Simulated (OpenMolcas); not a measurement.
# Cr⁴⁺: multiconfigurational calculation

Cr⁴⁺, among 6 point charges of −2.2 e at 2.02 Å, tetragonal octahedron (D4h), axial distortion 1.11, whose field is part of the energies. Computed at this level: state-averaged CASSCF, active space 2 electrons in the shell 3d, basis ANO-RCC-VDZP, DKH2 scalar Hamiltonian, spin-orbit coupling by RASSI with atomic mean-field integrals (OpenMolcas).

Input:
```
&GATEWAY
Coord
1

Cr 0.0 0.0 0.0
Basis=ANO-RCC-VDZP
Group=XYZ
NoMove
AngMom=0.0 0.0 0.0
AMFI
XField
3 Angstrom 0
2.020000 0.000000 0.000000 -2.200000
0.000000 2.020000 0.000000 -2.200000
0.000000 0.000000 2.242200 -2.200000
&SEWARD
&RASSCF
FileOrb=start.orb
Symmetry=1
Spin=3
nActEl=2 0 0
Inactive=3 6
Ras2=5 0
CIRoot=10 10 1
SDav=10
CIMx=300
Iter=120 100
PrWF=0.3
OrbListing=Nothing
MaxOrb=0
>>> COPY $Project.JobIph JOB001
&RASSCF
FileOrb=start.orb
Symmetry=1
Spin=1
nActEl=2 0 0
Inactive=3 6
Ras2=5 0
CIRoot=15 15 1
SDav=15
CIMx=300
Iter=120 100
PrWF=0.3
OrbListing=Nothing
MaxOrb=0
>>> COPY $Project.JobIph JOB002
&RASSI
NrOfJobIphs=2 10 15
1 2 3 4 5 6 7 8 9 10
1 2 3 4 5 6 7 8 9 10 11 12 13 14 15
IphNames
JOB001
JOB002
EJob
SpinOrbit
DIPRint=1.0
SOCoupling=1000.0
Subsets=2
Property=9
'ANGMOM' 1 'ANGMOM' 2 'ANGMOM' 3 'MLTPL  1' 1 'MLTPL  1' 2 'MLTPL  1' 3
'AMFI' 1 'AMFI' 2 'AMFI' 3
SOProperty=3
'ANGMOM' 1 'ANGMOM' 2 'ANGMOM' 3
```

The file start.orb holds starting orbitals from an earlier step. A driver script formed the levels outside the program, from RASSI's spin-orbit matrix and the active-space energies, averaged over the components of each term or state.

Hardware: 1 thread of Arm Neoverse V2, 24 GiB of memory available, shared host.

Run as:
```bash
OMP_NUM_THREADS=1 MOLCAS_MEM=1689 MOLCAS_PROJECT=a pymolcas a.inp > a.log  # once for each step of the input, in one work folder
```

Output (extracts):
```
--- SEWARD ---
Basis set label: CR.ANO-RCC...5S4P2D1F.

      Electronic valence basis set:
      ------------------
      Associated Effective Charge  24.000000 au
      Associated Actual Charge     24.000000 au
      Nuclear Model: Point charge

      Shell  nPrim  nBasis  Cartesian Spherical Contaminant
         s      21       5        X
         p      15       4        X
         d      10       2                 X
         f       6       1                 X
                  Relativistic Douglas-Kroll-Hess integrals:
                    - DKH order of Hamiltonian: 2
                    - DKH order of Properties : 0
                  Atomic mean-field integrals
--- RASSCF ---
Wave function specifications:
      -----------------------------

      Number of closed shell electrons          18
      Number of electrons in active shells       2
      Max number of holes in RAS1 space          0
      Max nr of electrons in RAS3 space          0
      Number of inactive orbitals                9
      Number of active orbitals                  5
      Number of secondary orbitals              20
      Spin quantum number                      1.0
      State symmetry                             1
Orbital specifications:
      -----------------------

      Symmetry species                           1   2
                                                ag  au
      Frozen orbitals                            0   0
      Inactive orbitals                          3   6
      Active orbitals                            5   0
      RAS1 orbitals                              0   0
      RAS2 orbitals                              5   0
      RAS3 orbitals                              0   0
      Secondary orbitals                         7  13
      Deleted orbitals                           0   0
      Number of basis functions                 15  19
      Number of CSFs                            10
      Number of root(s) required                10
      Iter CI   SX   CI       RASSCF       Energy    max ROT     max BLB   max BLB  Level Ln srch  Step   QN
          iter iter root      energy       change     param      element    value   shift minimum  type update
 Nr of preliminary CI iterations:   1
      Total energies have been shifted. Add                -1000.00 au
        1   1    7    0   -58.90240349    0.00E+00  -3.01E-01*   4  10 2 -5.99E-01*  0.00   0.00    SX    NO
        2   1    6    0   -59.33598939   -4.34E-01* -3.38E-02    6  12 2  1.80E-01*  0.10   0.00    SX    NO
        3   1    5    0   -59.34769804   -1.17E-02*  2.37E-02    4  10 2 -2.61E-02*  0.03   0.00    SX    NO
        4   1    5    0   -59.34861839   -9.20E-04*  9.04E-03    6  12 2  1.36E-02*  0.06   0.00    SX    NO
        5   1    4    0   -59.34877017   -1.52E-04* -3.38E-03    5  11 2 -5.21E-03*  0.04   0.71    QN   YES
        6   1    4    0   -59.34880162   -3.15E-05*  1.13E-03    6   9 1 -2.37E-04*  0.05   1.00    QN   YES
        7   1    4    0   -59.34880171   -9.37E-08*  4.71E-04    6   9 1  1.66E-04*  0.05   0.58    LS   YES
        8   1    3    0   -59.34880181   -9.75E-08* -5.21E-06    6  12 2  2.23E-05   0.05   1.00    QN   YES
        9   1    2    0   -59.34880181   -1.58E-10  -2.07E-07    6  12 2  1.77E-06   0.05   1.04    QN   YES
      Convergence after  9 iterations
       10   1    2    0   -59.34880181   -1.14E-12  -2.07E-07    4  10 2 -1.36E-07   0.05   1.04    QN   YES
      Natural orbitals and occupation numbers for root  1
      sym 1:   0.112737   0.887263   0.000000   0.887263   0.112737
      Natural orbitals and occupation numbers for root  2
      sym 1:   0.840990   0.159010   0.840990   0.159010  -0.000000
      Natural orbitals and occupation numbers for root  3
      sym 1:   0.840990   0.840990   0.159010   0.159010   0.000000
::    RASSCF root number  1 Total energy:  -1059.38630597
::    RASSCF root number  2 Total energy:  -1059.38258212
::    RASSCF root number  3 Total energy:  -1059.38258212
::    RASSCF root number  4 Total energy:  -1059.37413967
::    RASSCF root number  5 Total energy:  -1059.37111473
::    RASSCF root number  6 Total energy:  -1059.37111473
::    RASSCF root number  7 Total energy:  -1059.35914141
::    RASSCF root number  8 Total energy:  -1059.29231080
::    RASSCF root number  9 Total energy:  -1059.29231080
::    RASSCF root number 10 Total energy:  -1059.27641576
--- RASSCF ---
Wave function specifications:
      -----------------------------

      Number of closed shell electrons          18
      Number of electrons in active shells       2
      Max number of holes in RAS1 space          0
      Max nr of electrons in RAS3 space          0
      Number of inactive orbitals                9
      Number of active orbitals                  5
      Number of secondary orbitals              20
      Spin quantum number                      0.0
      State symmetry                             1
Orbital specifications:
      -----------------------

      Symmetry species                           1   2
                                                ag  au
      Frozen orbitals                            0   0
      Inactive orbitals                          3   6
      Active orbitals                            5   0
      RAS1 orbitals                              0   0
      RAS2 orbitals                              5   0
      RAS3 orbitals                              0   0
      Secondary orbitals                         7  13
      Deleted orbitals                           0   0
      Number of basis functions                 15  19
      Number of CSFs                            15
      Number of root(s) required                15
      Iter CI   SX   CI       RASSCF       Energy    max ROT     max BLB   max BLB  Level Ln srch  Step   QN
          iter iter root      energy       change     param      element    value   shift minimum  type update
 Nr of preliminary CI iterations:   1
      Total energies have been shifted. Add                -1000.00 au
        1   1    4    0   -59.26381590    0.00E+00   1.59E-02    4  11 1 -7.65E-03*  0.04   0.00    SX    NO
        2   1    5    0   -59.26437788   -5.62E-04*  3.94E-03    5  11 2 -8.57E-03*  0.03   0.00    SX    NO
        3   1    4    0   -59.26442639   -4.85E-05*  1.75E-03    5  11 2  2.95E-03*  0.04   0.00    SX    NO
        4   1    4    0   -59.26443429   -7.89E-06*  6.94E-04    5  11 2 -1.23E-03*  0.03   0.00    SX    NO
        5   1    4    0   -59.26443562   -1.33E-06* -2.80E-04    4  12 2  4.98E-04*  0.04   0.70    QN   YES
        6   1    3    0   -59.26443592   -2.99E-07* -5.37E-05    6   9 1  1.14E-05   0.03   0.99    QN   YES
        7   1    3    0   -59.26443592   -7.81E-10  -1.87E-05    6  10 2 -8.76E-06   0.03   0.64    QN   YES
      Convergence after  7 iterations
        8   1    3    0   -59.26443592   -3.76E-10  -1.87E-05    3  10 1 -2.86E-08   0.03   0.64    QN   YES
      Natural orbitals and occupation numbers for root  1
      sym 1:   0.339723   0.660277   0.339723   0.660277  -0.000000
      Natural orbitals and occupation numbers for root  2
      sym 1:  -0.000000   0.800269   0.199731   0.800269   0.199731
      Natural orbitals and occupation numbers for root  3
      sym 1:   0.739736   0.739736   0.000000   0.260264   0.260264
::    RASSCF root number  1 Total energy:  -1059.31045255
::    RASSCF root number  2 Total energy:  -1059.30628638
::    RASSCF root number  3 Total energy:  -1059.30539653
::    RASSCF root number  4 Total energy:  -1059.30539653
::    RASSCF root number  5 Total energy:  -1059.29921010
::    RASSCF root number  6 Total energy:  -1059.27030791
::    RASSCF root number  7 Total energy:  -1059.27030791
::    RASSCF root number  8 Total energy:  -1059.26946477
::    RASSCF root number  9 Total energy:  -1059.26922945
::    RASSCF root number 10 Total energy:  -1059.25978528
::    RASSCF root number 11 Total energy:  -1059.25978528
::    RASSCF root number 12 Total energy:  -1059.25742913
::    RASSCF root number 13 Total energy:  -1059.24532033
::    RASSCF root number 14 Total energy:  -1059.24357408
::    RASSCF root number 15 Total energy:  -1059.09459252
--- RASSI ---
SPIN-FREE ENERGIES:
  (Shifted by EMIN (a.u.) =      -1059.3863059700)

 SF State       Relative EMIN(au)   Rel lowest level(eV)    D:o, cm**(-1)      L_eff

     1             0.0000000000        0.0000000000              0.0000         3.0
     2             0.0037238528        0.1013311964            817.2912         3.0
     3             0.0037238528        0.1013311964            817.2912         3.0
     4             0.0121662997        0.3310618791           2670.1941         3.0
     5             0.0151912402        0.4133747042           3334.0918         3.0
     6             0.0151912402        0.4133747042           3334.0918         3.0
     7             0.0271645557        0.7391852179           5961.9309         3.0
    11             0.0758534174        2.0640766382          16647.9008         2.1
    12             0.0800195950        2.1774441062          17562.2711         2.4
    13             0.0809094436        2.2016581201          17757.5703         2.1
    14             0.0809094436        2.2016581201          17757.5703         2.1
    15             0.0870958710        2.3699993874          19115.3342         2.2
     8             0.0939951745        2.5577389973          20629.5563         1.0
     9             0.0939951745        2.5577389973          20629.5563         1.0
    10             0.1098902126        2.9902650188          24118.1139         1.0
    16             0.1159980648        3.1564681455          25458.6325         4.0
    17             0.1159980648        3.1564681455          25458.6325         4.0
    18             0.1168412004        3.1794110347          25643.6794         3.9
    19             0.1170765159        3.1858142945          25695.3252         4.0
    20             0.1265206853        3.4428032371          27768.0808         3.9
    21             0.1265206853        3.4428032371          27768.0808         3.9
    22             0.1288768394        3.5069174553          28285.1968         3.8
    23             0.1409856362        3.8364146021          30942.7705         4.0
    24             0.1427318915        3.8839326301          31326.0293         3.9
    25             0.2917134467        7.9379272700          64023.7012         0.2
     Dipole printing threshold changed to   1.00000000E+00
Eigenvalues of complex Hamiltonian:
   -----------------------------------
  (Shifted by EMIN (a.u.) =      -1059.3863059700)

 SO State       Relative EMIN(au)   Rel lowest level(eV)    D:o, cm**(-1)     J-value

     1            -0.0011832750        0.0000000000              0.0000         2.5
     2            -0.0006496493        0.0145206956            117.1173         2.7
     3            -0.0006496493        0.0145206956            117.1173         2.7
     4             0.0026045045        0.1030707307            831.3215         1.9
     5             0.0031335990        0.1174681243            947.4443         2.4
     6             0.0039044693        0.1384445749           1116.6308         2.7
     7             0.0039387890        0.1393784623           1124.1631         2.9
     8             0.0039387890        0.1393784623           1124.1631         2.9
     9             0.0049043193        0.1656518785           1336.0725         3.3
    10             0.0122614037        0.3658483440           2950.7659         2.8
    11             0.0122614037        0.3658483440           2950.7659         2.8
    12             0.0125978413        0.3750032776           3024.6054         3.0
    13             0.0137971264        0.4076374893           3287.8181         2.0
    14             0.0142619520        0.4202860368           3389.8355         2.5
    15             0.0150912839        0.4428533073           3571.8528         2.3
    16             0.0150912839        0.4428533073           3571.8528         2.3
    17             0.0165213533        0.4817674776           3885.7168         2.0
    18             0.0166226109        0.4845228388           3907.9402         2.2
    19             0.0274788523        0.7799362155           6290.6098         2.7
    20             0.0274788523        0.7799362155           6290.6098         2.7
    21             0.0274938097        0.7803432280           6293.8926         3.0
    22             0.0757451635        2.0933294537          16883.8407         1.2
    23             0.0797817561        2.2031707336          17769.7704         1.6
    24             0.0807330697        2.2290572956          17978.5596         1.8
    25             0.0807330697        2.2290572956          17978.5596         1.8
    26             0.0867592861        2.3930389985          19301.1612         2.0
    27             0.0932289267        2.5690868861          20721.0832         1.0
    28             0.0933367024        2.5720196136          20744.7372         0.9
    29             0.0941337573        2.5937085807          20919.6705         1.3
    30             0.0941337573        2.5937085807          20919.6705         1.3
    31             0.0949551246        2.6160591232          21099.9398         1.0
    32             0.0950385259        2.6183285892          21118.2443         1.0
    33             0.1099974015        3.0253803311          24401.3380         1.4
    34             0.1099974015        3.0253803311          24401.3380         1.4
    35             0.1100942867        3.0280167114          24422.6018         1.7
    36             0.1160235761        3.1893608959          25723.9304         3.8
    37             0.1160235761        3.1893608959          25723.9304         3.8
    38             0.1168816925        3.2127114313          25912.2652         3.4
    39             0.1171042043        3.2187662863          25961.1009         4.0
    40             0.1265510450        3.4758279177          28034.4428         3.0
    41             0.1265510450        3.4758279177          28034.4428         3.0
Weights of the five most important spin-orbit-free states for each spin-orbit state.

 SO State  Total energy (au)           Spin-free states, spin, and weights
 -------------------------------------------------------------------------------------------------------
    1        -0.001183       1 1.0  0.8240    2 1.0  0.0806    3 1.0  0.0806    6 1.0  0.0071    5 1.0  0.0071
    2        -0.000650       1 1.0  0.8778    3 1.0  0.0995    2 1.0  0.0154    5 1.0  0.0025    6 1.0  0.0024
    3        -0.000650       1 1.0  0.8778    2 1.0  0.0995    3 1.0  0.0154    6 1.0  0.0025    5 1.0  0.0024
    4         0.002605       3 1.0  0.4666    2 1.0  0.4666    4 1.0  0.0495    6 1.0  0.0083    5 1.0  0.0083
    5         0.003134       2 1.0  0.4906    3 1.0  0.4906    5 1.0  0.0093    6 1.0  0.0093   11 0.0  0.0002
    6         0.003904       3 1.0  0.4930    2 1.0  0.4930    6 1.0  0.0070    5 1.0  0.0070   23 0.0  0.0000
    7         0.003939       3 1.0  0.8504    1 1.0  0.1158    4 1.0  0.0319    5 1.0  0.0008    7 1.0  0.0007
    8         0.003939       2 1.0  0.8504    1 1.0  0.1158    4 1.0  0.0319    6 1.0  0.0008    7 1.0  0.0007
    9         0.004904       2 1.0  0.4137    3 1.0  0.4137    1 1.0  0.1686    6 1.0  0.0019    5 1.0  0.0019
   10         0.012261       4 1.0  0.9508    3 1.0  0.0171    2 1.0  0.0170    7 1.0  0.0108    5 1.0  0.0018
   11         0.012261       4 1.0  0.9508    2 1.0  0.0171    3 1.0  0.0170    7 1.0  0.0108    6 1.0  0.0018
   12         0.012598       4 1.0  0.9261    2 1.0  0.0193    3 1.0  0.0193    5 1.0  0.0175    6 1.0  0.0175
```

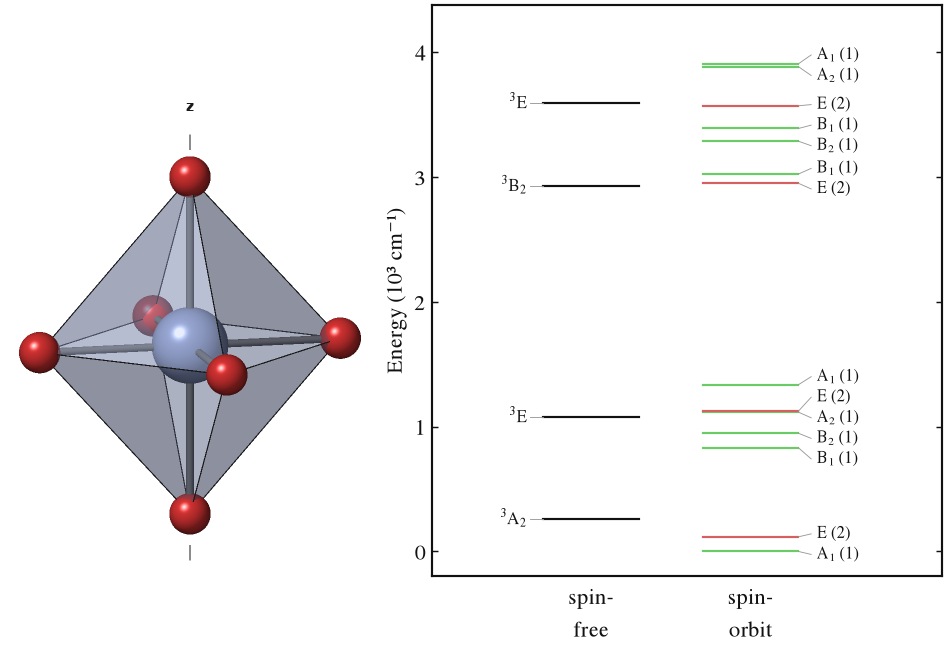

Figure 1. Cr⁴⁺ (3d²) among 6 point charges of −2.2 e at 2.02 Å, arranged as: tetragonal octahedron (D4h), axial distortion 1.11, with its levels. Labels give the representation in O, Td, D4 or D3 as the site allows (double group for half-integer spin) where it could be assigned and, in brackets, the degeneracy; spin-free states, where drawn, share the zero of the spin-orbit levels. The ground level is A₁, non-degenerate, 100 % from states of spin multiplicity 3. The next level lies at 117 cm⁻¹ (E). The lowest spin-free state is ³A₂, from the free-ion F term; of the same spin there follow at 817 cm⁻¹ (³E), 2,670 cm⁻¹ (³B₂) and 3,330 cm⁻¹ (³E) above it.

Key numbers:

```tsv
quantity	value
outcome	converged
energy of the lowest spin-free term	−1059.38631 hartree
energy of the lowest spin-orbit level	−1059.38749 hartree
largest spread among components of a term	0.0 cm⁻¹
wall time	5.3 s
```

Remarks:

Without dynamic correlation the splittings between terms come out too large, often by 20 to 50 %. Limits: point charges lack covalency, field too small at true ligand charges.
